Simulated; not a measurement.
## GaN: single-point calculation

GaN (4 atoms in the cell), computed with DFT, PBEsol, plane waves, PAW, no spin polarisation.

The structure derives from an entry of the Crystallography Open Database. Some settings of this run were made unusual or wrong on purpose. Figures and captions count atoms from 1; the log counts them from 0 in places.

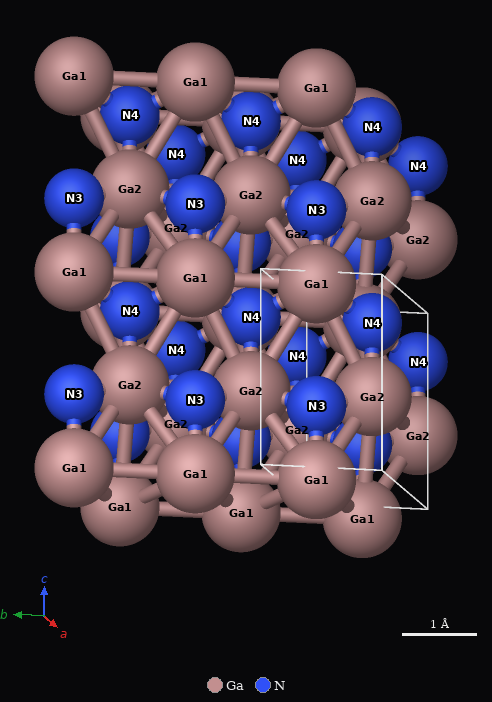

*The structure as given in the input (ball-and-stick view of the cell of the calculation, repeated 2 × 3 × 2, seen at an oblique angle; atoms are numbered from 1 in the order of the input).*

Outcome

- outcome: converged
- space group (tolerance 0.01 Å): P6₃mc (186)
- electrons treated: 36
- free energy: −7855.0521 eV
- Fermi energy: 90.443 eV
- gap on the k-point mesh: none (metallic)
- pressure: 14952.28 GPa
- largest force (length of the vector): 28.157 eV/Å
- hardware: 2 threads of Intel Xeon @ 2.70GHz, 189 GiB of memory available, shared host
- wall time: 5.1 s (CPU time 9.5 s)
- peak memory: 0.3 GiB

Diagnosis

The input was spoiled on purpose: a lattice far too small (`crystal.lattice`). The atoms are squeezed together and the pressure is enormous. The run converged all the same; its numbers are those of the faulty input and shouldn't be used.

Input file
```yaml
crystal:
  lattice:
    - [1.65888513, 0.0, 0.0]
    - [-0.82944256, 1.43663666, 0.0]
    - [0.0, 0.0, 2.82632846]
  atoms:
    - { symbol: Ga, position: [0.3333333333, 0.6666666667, 0.9991941071] }
    - { symbol: Ga, position: [0.6666666667, 0.3333333333, 0.4991941071] }
    - { symbol: "N", position: [0.3333333333, 0.6666666667, 0.3758058929] }
    - { symbol: "N", position: [0.6666666667, 0.3333333333, 0.8758058929] }
basis:
  ecutwfc: 420
kpoints:
  mp_grid: { grid: [12, 12, 6] }
hamiltonian:
  xc: pbesol
scf:
  occupations: { method: gaussian, width: 0.05 }
  max_iter: 50
output:
  forces: true
  eigenvalues: true
  stress: true
```

Command:
```bash
dft run input.yaml --threads 2 --pin off --max-ram 5120MiB --backend cpu --events-out ev --progress --plain --runs-dir out
```

Log
```
Engine: dft, x86_64-unknown-linux-gnu
Pseudopotentials: kind: paw
Pseudopotential: Ga, paw, valence charge 13, recommended cutoff 420 eV (normal), Ga.paw
Pseudopotential: N, paw, valence charge 5, recommended cutoff 420 eV (normal), N.paw
Functional definition: PBEsol
  exchange = pbesol_x
  correlation = pbesol_c
Crystal: 4 atoms, lattice volume = 6.736 Å³
Basis set: ecut = 420 eV, 135 PW (Γ), exchange–correlation on 24×24×40 points (8 copies of the dense FFT grid, shifted against one another)
Bands: 22, of which v1, the nominal top of the filled ones, is band 18 counted from 1 (17 counted from 0)
Symmetry: 12 space group operations
Space group: P63mc (ITA 186), of the structure as read, at distance tolerance 1.9e-5 Å
k-points: 76 of 864 (time reversal used)
Non-local potential: Ga, projectors of the file, l = 0: 2, l = 1: 2, l = 2: 3, l = 3: 1
Non-local potential: N, projectors of the file, l = 0: 2, l = 1: 2, l = 2: 1
PAW form: soft (Blöchl's): semilocal exchange-correlation on the pseudo side does not see the compensation charge
PAW frozen core: Ga, regenerated for the run's functional, and the local potential with it (the file was generated under x = pbe(κ = 0.804, μ = 0.2195149727645171), c = pbe(β = 0.06672455060314922))
PAW frozen core: N, regenerated for the run's functional, and the local potential with it (the file was generated under x = pbe(κ = 0.804, μ = 0.2195149727645171), c = pbe(β = 0.06672455060314922))
PAW one-centre angular grid: Ga, 590 points (default); XC on 64 Gauss nodes
PAW one-centre angular grid: N, 110 points (default); XC on 64 Gauss nodes
Initial density: superposition of atomic densities (neutral atoms: chi_scale 0, normalization atom), corrected by the library's trained network
Initial wavefunctions: pseudopotential atomic-orbital guess
Functional: x = pbesol(κ = 0.804, μ = 0.12345679012345678), c = pbesol(β = 0.046)
SCF iter   1: F=—  HF=-7874.604649 eV  |F-HF|=—  |Δ(HF+E_count)|=         —  Δρ=1.95e0  dr2=9.05e1  ethr=1.77e-3  ⟨swp⟩=22.6  Hψ=20883  notcnv=0
preconditioner: auto → none  [insulator: Δε(μ)=0.310 eV  Ē_g=48.189 eV  σ=0.050 eV  W_gap=1.00  n_scr=2 (ndim 8)  ℏωp=85.8 eV  f_vac=0.000  D(μ)=0.00/eV (n_scr^D=0)  ε∞_Penn≈4.2]
SCF iter   2: F=—  HF=-7851.486525 eV  |F-HF|=—  |Δ(HF+E_count)|=    2.31e1  Δρ=6.22e-1  dr2=7.54e0  ethr=1.77e-3  ⟨swp⟩=13.2  Hψ=13189  notcnv=0  defer=27
SCF iter   3: F=—  HF=-7855.013127 eV  |F-HF|=—  |Δ(HF+E_count)|=    3.53e0  Δρ=2.46e-1  dr2=1.29e0  ethr=1.77e-3  ⟨swp⟩=8.8  Hψ=7102  notcnv=0  defer=33
SCF iter   4: F=—  HF=-7855.050592 eV  |F-HF|=—  |Δ(HF+E_count)|=   3.75e-2  Δρ=1.97e-2  dr2=9.99e-3  ethr=1.77e-3  ⟨swp⟩=6.0  Hψ=5847  notcnv=0  defer=28
SCF iter   5: F=—  HF=-7855.051895 eV  |F-HF|=—  |Δ(HF+E_count)|=   1.30e-3  Δρ=4.32e-3  dr2=3.27e-4  ethr=2.77e-5  ⟨swp⟩=6.1  Hψ=7498  notcnv=0  defer=20
SCF iter   6: F=—  HF=-7855.052181 eV  |F-HF|=—  |Δ(HF+E_count)|=   2.86e-4  Δρ=6.17e-4  dr2=8.35e-6  ethr=9.08e-7  ⟨swp⟩=5.7  Hψ=6085  notcnv=0  defer=19
SCF iter   7: F=—  HF=-7855.052147 eV  |F-HF|=—  |Δ(HF+E_count)|=   3.34e-5  Δρ=5.45e-5  dr2=4.13e-8  ethr=2.78e-10  ⟨swp⟩=39.3  Hψ=36952  notcnv=0
SCF iter   8: F=-7855.052147 eV  HF=-7855.052147 eV  |F-HF|=6.15e-9  |Δ(HF+E_count)|=   7.03e-9  Δρ=1.21e-5  dr2=3.19e-9  ethr=1.15e-10  ⟨swp⟩=10.7  Hψ=14844  notcnv=0
SCF 1 converged in 8 iterations: F = -7855.052147 eV  dr2 = 3.19e-9
  greatest PAW one-centre occupation: 1.119 electrons in one spin orbital (limit 2), on the Ga atom at site 0 (counted from 0), in its partial waves of l = 0
SCF converged after 8 iterations
Free energy (F): -7855.052147 eV
Harris-Foulkes:  -7855.052147 eV  (|F-HF|=6.15e-9)
Internal energy: -7855.051830 eV  (E = F + TS)
E sigma→0 (E₀):  -7855.051988 eV
Entropy (-TS):   -0.000317 eV (-0.079 meV/atom)
Fermi energy:    90.443188 eV
--- Per-component energies (eV) ---
  E_band       = 2070.816214
  E_kinetic    = 850.682385
  E_local      = -230.386538  (includes V_loc(G=0)·N_el)
  E_nonlocal   = 1445.268382
  E_hartree    = 805.273797
  E_xc         = -330.058442
  E_vxc        = -354.903245  (∫ρ·V_xc dr)
  E_paw        = -4391.752614  (= ΣΔE_a)
  E_vpaw       = -1250.392842  (= ΣTr[D̂ρ^β])
  E_aug_tail   = 0.000465  (compensation charges beyond the density's cutoff)
  E_ewald      = -6005.861418
  E_core_change = 1.782153  (= ΣΔE_core)
  E_smearing   = -0.000317  (= −TS)
  E_closure    = -0.000000  (closes the sum)
  Σ components = -7855.052147   (vs F -7855.052147, Δ=0.00e0)
--- Forces (eV/Å), atoms counted from 1 ---
  atom   1  Ga     0.00000000     0.00000000    28.15711347
  atom   2  Ga    -0.00000000    -0.00000000    28.15711347
  atom   3  N      0.00000000     0.00000000   -28.15725298
  atom   4  N     -0.00000000    -0.00000000   -28.15725298
  max |Σ_I F_I| component: 2.79e-4 eV/Å
--- Stress (GPa, compression-positive) ---
    15315.053964      -0.000000       0.000000
       -0.000000   15315.053964       0.000000
       -0.000000       0.000000   14226.722798
  P = ⅓ Tr σ = 14952.2769 GPa (149522.769 kbar)
--- Band table (eV; the first three rows and the last of 76) ---
  k-point 0: bands = ["36.1122", "38.1652", "43.4531", "44.1095", "44.1095", "45.5698", "45.5698", "49.5715", "50.1215", "50.1215", "54.2761", "54.2761", "68.3566", "83.5506", "85.5922", "85.5922", "94.8281", "94.8281", "97.0383", "97.5193", "106.8985", "110.7417"]
  k-point 1: bands = ["36.3868", "38.3533", "43.1643", "44.0875", "44.0875", "45.3517", "45.3517", "48.4166", "50.5438", "50.5438", "54.1706", "54.1706", "70.2387", "83.5113", "85.8783", "85.8783", "93.7753", "93.7753", "97.1547", "97.2231", "106.8156", "108.0752"]
  k-point 2: bands = ["37.2142", "38.6245", "42.8651", "44.1349", "44.1349", "44.8640", "44.8640", "46.0355", "51.5923", "51.5923", "53.7215", "53.7215", "74.6296", "82.6201", "86.9133", "86.9133", "91.4040", "91.4040", "96.7470", "97.2163", "103.7602", "105.6597"]
  k-point 75: bands = ["39.3809", "39.3809", "41.4829", "41.4829", "42.6682", "42.6682", "49.3089", "49.3089", "52.7760", "52.7760", "65.6664", "65.6664", "68.9130", "68.9130", "70.9520", "70.9520", "79.5617", "79.5617", "96.4927", "96.4927", "101.7373", "101.7373"]
```
